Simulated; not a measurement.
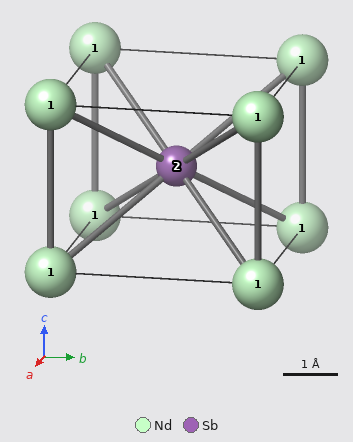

Figure 1. The structure (ball-and-stick view of the cell of the calculation, seen slightly off an axis; atoms are numbered from 1 in the order of the input).

NdSb: single-point calculation

System: NdSb (P4/mmm, 2 atoms in the cell).
Method: DFT, PBE, PAW with the program's default frozen-core files, scalar-relativistic, no spin polarisation.

The structure derives from an entry of the Crystallography Open Database. Its volume is 1.12 times that of the source entry. It belongs to a series of runs on one base structure; here: volume scaled by 1.12, no spin polarisation, PAW files. Figures and captions count atoms from 1; the log counts them from 0 in places.

## Input file
```yaml
crystal:
  lattice:
    - [3.9525265103, 0.0, 0.0]
    - [0.0, 3.9525265103, 0.0]
    - [0.0, 0.0, 3.243231816]
  atoms:
    - { symbol: Nd, position: [0.0, 0.0, 0.0] }
    - { symbol: Sb, position: [0.5, 0.5, 0.5] }
kpoints:
  mp_grid: { grid: [8, 8, 9] }
scf:
  occupations: { method: fermi_dirac, width: 0.05 }
hamiltonian:
  xc: pbe
  pseudopotentials: { kind: paw }
output:
  forces: true
  stress: true
  eigenvalues: true
```

Hardware: 1 thread of Arm Neoverse V2, 24 GiB of memory available, shared host.

Command:
```bash
dft run input.yaml --threads 1 --pin off --max-ram 3072MiB --backend cpu --events-out ev --progress --plain --runs-dir out
```

## Log
```
band count auto-derived: 23 (N_el = 29.0; filled up to band 15; 19 by the electrons, moments and atoms)
Engine: dft, aarch64-unknown-linux-gnu
Pseudopotentials: kind: paw
Pseudopotential: Nd, paw, valence charge 14, recommended cutoff 420 eV (normal), Nd.paw
Pseudopotential: Sb, paw, valence charge 15, recommended cutoff 420 eV (normal), Sb.paw
Functional definition: PBE
  parameter kappa = 0.804
  parameter beta = 0.06672455060314922
  exchange = pbe_x(kappa = kappa, mu = beta*pi^2/3)
  correlation = pbe_c(beta = beta)
Crystal: 2 atoms, lattice volume = 50.667 Å³
Basis set: ecut = 420 eV, 1011 PW (Γ), exchange–correlation on 54×54×48 points (8 copies of the dense FFT grid, shifted against one another)
Bands: 23, of which v1, the nominal top of the filled ones, is band 15 counted from 1 (14 counted from 0)
Symmetry: 16 space group operations
Space group: P4/mmm (ITA 123), of the structure as read, at distance tolerance 3.7e-5 Å
k-points: 75 of 576
Non-local potential: Nd, projectors of the file, l = 0: 3, l = 1: 2, l = 2: 2, l = 3: 3
Non-local potential: Sb, projectors of the file, l = 0: 2, l = 1: 2, l = 2: 2, l = 3: 2
PAW form: soft (Blöchl's): semilocal exchange-correlation on the pseudo side does not see the compensation charge
PAW one-centre angular grid: Nd, 590 points (default); XC on 64 Gauss nodes
PAW one-centre angular grid: Sb, 590 points (default); XC on 64 Gauss nodes
Initial density: superposition of atomic densities (neutral atoms: chi_scale 0, normalization atom), corrected by the library's trained network
Initial wavefunctions: pseudopotential atomic-orbital guess
Functional: x = pbe(κ = 0.804, μ = 0.2195149727645171), c = pbe(β = 0.06672455060314922)
SCF iter   1: F=—  HF=-13815.470672 eV  |F-HF|=—  |Δ(HF+E_count)|=         —  Δρ=2.01e-2  dr2=1.79e-1  ethr=1.77e-3  ⟨swp⟩=5.9  Hψ=8193  notcnv=0
preconditioner: auto → Kerker (q_TF=auto, 2.486 Å⁻¹)  [metal: Δε(μ)=0.000 eV  Ē_g=9.774 eV  σ=0.050 eV  W_gap=0.00  n_scr=10 (ndim 8)  ℏωp=21.5 eV  f_vac=0.000  D(μ)=26.34/eV (n_scr^D=762)]
SCF iter   2: F=—  HF=-13815.497818 eV  |F-HF|=—  |Δ(HF+E_count)|=   2.71e-2  Δρ=3.62e-2  dr2=2.35e-1  ethr=6.18e-4  ⟨swp⟩=1.8  Hψ=2437  notcnv=0  recentre
SCF iter   3: F=—  HF=-13815.479211 eV  |F-HF|=—  |Δ(HF+E_count)|=   1.86e-2  Δρ=2.53e-2  dr2=1.94e-1  ethr=6.18e-4  ⟨swp⟩=1.8  Hψ=1813  notcnv=0
SCF iter   4: F=—  HF=-13815.468547 eV  |F-HF|=—  |Δ(HF+E_count)|=   1.07e-2  Δρ=1.38e-2  dr2=8.28e-2  ethr=6.18e-4  ⟨swp⟩=1.0  Hψ=1729  notcnv=0
SCF iter   5: F=—  HF=-13815.469796 eV  |F-HF|=—  |Δ(HF+E_count)|=   1.25e-3  Δρ=8.03e-3  dr2=2.29e-2  ethr=2.86e-4  ⟨swp⟩=1.6  Hψ=1799  notcnv=0
SCF iter   6: F=—  HF=-13815.474424 eV  |F-HF|=—  |Δ(HF+E_count)|=   4.63e-3  Δρ=5.30e-3  dr2=4.03e-3  ethr=7.89e-5  ⟨swp⟩=1.4  Hψ=1774  notcnv=0
SCF iter   7: F=—  HF=-13815.479966 eV  |F-HF|=—  |Δ(HF+E_count)|=   5.54e-3  Δρ=4.35e-3  dr2=5.25e-3  ethr=1.39e-5  ⟨swp⟩=2.0  Hψ=2457  notcnv=0
SCF iter   8: F=—  HF=-13815.481345 eV  |F-HF|=—  |Δ(HF+E_count)|=   1.38e-3  Δρ=4.48e-3  dr2=4.71e-3  ethr=1.39e-5  ⟨swp⟩=1.0  Hψ=1725  notcnv=0
SCF iter   9: F=—  HF=-13815.481184 eV  |F-HF|=—  |Δ(HF+E_count)|=   1.61e-4  Δρ=3.27e-3  dr2=4.11e-3  ethr=1.39e-5  ⟨swp⟩=1.0  Hψ=1725  notcnv=0
SCF iter  10: F=—  HF=-13815.481656 eV  |F-HF|=—  |Δ(HF+E_count)|=   4.72e-4  Δρ=1.19e-3  dr2=2.02e-4  ethr=1.39e-5  ⟨swp⟩=1.0  Hψ=1733  notcnv=0
SCF iter  11: F=—  HF=-13815.481740 eV  |F-HF|=—  |Δ(HF+E_count)|=   8.42e-5  Δρ=3.86e-4  dr2=5.52e-5  ethr=6.96e-7  ⟨swp⟩=1.1  Hψ=1755  notcnv=0
SCF iter  12: F=—  HF=-13815.481790 eV  |F-HF|=—  |Δ(HF+E_count)|=   5.03e-5  Δρ=1.62e-4  dr2=6.54e-6  ethr=1.90e-7  ⟨swp⟩=1.2  Hψ=1755  notcnv=0
SCF iter  13: F=—  HF=-13815.481789 eV  |F-HF|=—  |Δ(HF+E_count)|=   8.13e-7  Δρ=8.49e-5  dr2=2.69e-6  ethr=2.26e-8  ⟨swp⟩=1.0  Hψ=1733  notcnv=0
SCF iter  14: F=—  HF=-13815.481789 eV  |F-HF|=—  |Δ(HF+E_count)|=   1.42e-7  Δρ=1.83e-5  dr2=1.34e-7  ethr=9.26e-9  ⟨swp⟩=1.0  Hψ=1725  notcnv=0
SCF iter  15: F=-13815.481789 eV  HF=-13815.481789 eV  |F-HF|=3.01e-8  |Δ(HF+E_count)|=   2.67e-8  Δρ=8.22e-6  dr2=2.38e-8  ethr=3.45e-10  ⟨swp⟩=4.6  Hψ=5154  notcnv=0
SCF 1 converged in 15 iterations: F = -13815.481789 eV  dr2 = 2.38e-8
  greatest PAW one-centre occupation: 0.996 electrons in one spin orbital (limit 2), on the Sb atom at site 1 (counted from 0), in its partial waves of l = 2
```

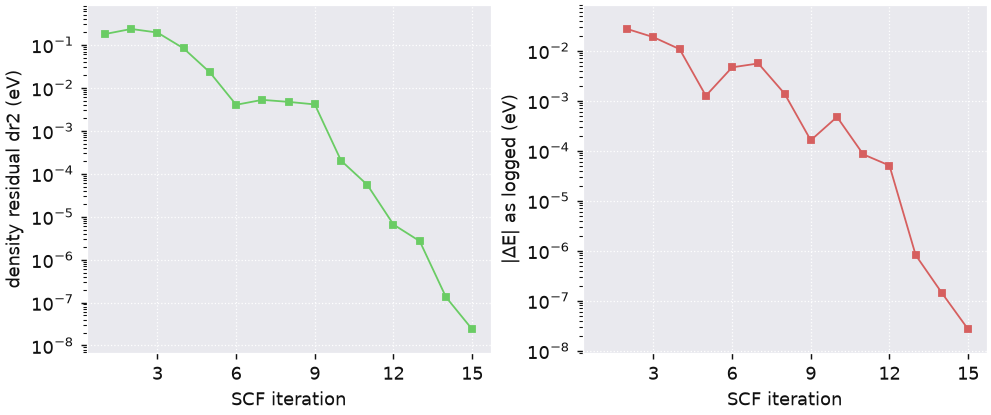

Figure 2. Convergence of the self-consistent field: density residual dr2 and size of the energy change against the SCF iteration. The residual falls almost steadily, with no more than small rises.

```
SCF converged after 15 iterations
Free energy (F): -13815.481789 eV
Harris-Foulkes:  -13815.481789 eV  (|F-HF|=3.01e-8)
Internal energy: -13815.293219 eV  (E = F + TS)
E sigma→0 (E₀):  -13815.387504 eV
Entropy (-TS):   -0.188570 eV (-94.285 meV/atom)
Fermi energy:    14.744403 eV
--- Per-component energies (eV) ---
  E_band       = -76.806444
  E_kinetic    = 576.018944
  E_local      = -1963.778458  (includes V_loc(G=0)·N_el)
  E_nonlocal   = 406.645834
  E_hartree    = 883.586053
  E_xc         = -366.963037
  E_vxc        = -344.178168  (∫ρ·V_xc dr)
  E_paw        = -10376.180142  (= ΣΔE_a)
  E_vpaw       = -518.687205  (= ΣTr[D̂ρ^β])
  E_aug_tail   = -0.000002  (compensation charges beyond the density's cutoff)
  E_ewald      = -2974.622412
  E_smearing   = -0.188570  (= −TS)
  E_closure    = 0.000000  (closes the sum)
  Σ components = -13815.481789   (vs F -13815.481789, Δ=0.00e0)
--- Forces (eV/Å), atoms counted from 1 ---
  atom   1  Nd    -0.00000000     0.00000000     0.00000000
  atom   2  Sb     0.00000000    -0.00000000     0.00000000
  max |Σ_I F_I| component: 5.05e-29 eV/Å
--- Stress (GPa, compression-positive) ---
        4.611014       0.000000       0.000000
        0.000000       4.611014       0.000000
        0.000000       0.000000       2.764182
  P = ⅓ Tr σ = 3.9954 GPa (39.954 kbar)
--- Band table (eV; the first three rows and the last of 75) ---
  k-point 0: bands = ["-22.3440", "-14.0650", "-13.9807", "-13.9807", "-13.9241", "-13.9119", "-3.6055", "-3.6055", "-2.8335", "3.6813", "13.5844", "13.8005", "13.8005", "13.9728", "14.7062", "14.7062", "14.8740", "14.9922", "14.9944", "15.7043", "15.7043", "17.6597", "18.1985"]
  k-point 1: bands = ["-22.3236", "-14.0523", "-13.9850", "-13.9850", "-13.9236", "-13.9114", "-3.5780", "-3.5780", "-3.0655", "3.9005", "13.6953", "13.7937", "13.7937", "14.1491", "14.7240", "14.7240", "14.8182", "14.8543", "14.9989", "15.6083", "15.6083", "17.3146", "17.7520"]
  k-point 2: bands = ["-22.2715", "-14.0202", "-13.9959", "-13.9959", "-13.9225", "-13.9102", "-3.6050", "-3.5075", "-3.5075", "4.5023", "13.0589", "13.7234", "13.7234", "14.0006", "14.7725", "14.7725", "14.8079", "14.8159", "15.0202", "15.3571", "15.3571", "17.7249", "17.9945"]
  k-point 74: bands = ["-22.1341", "-14.0224", "-14.0224", "-13.9509", "-13.9324", "-13.8877", "-4.2906", "-3.6433", "-3.6433", "7.0349", "10.2122", "10.6845", "10.6845", "14.8256", "14.8256", "14.8706", "14.9923", "14.9975", "15.0048", "15.0048", "19.0629", "19.0629", "20.4631"]
```

## Key numbers

```tsv
quantity	value
outcome	converged
space group (tolerance 0.01 Å)	P4/mmm (123)
electrons treated	29
free energy	−13815.4818 eV
Fermi energy	14.744 eV
pressure	4.00 GPa
largest force (length of the vector)	under 0.001 eV/Å
wall time	5.8 s
peak memory	0.37 GiB
```

## Notes

The f shell of Nd is treated without spin polarisation, U or localised f states, so volume, moduli and energies can differ much from those of the real material.
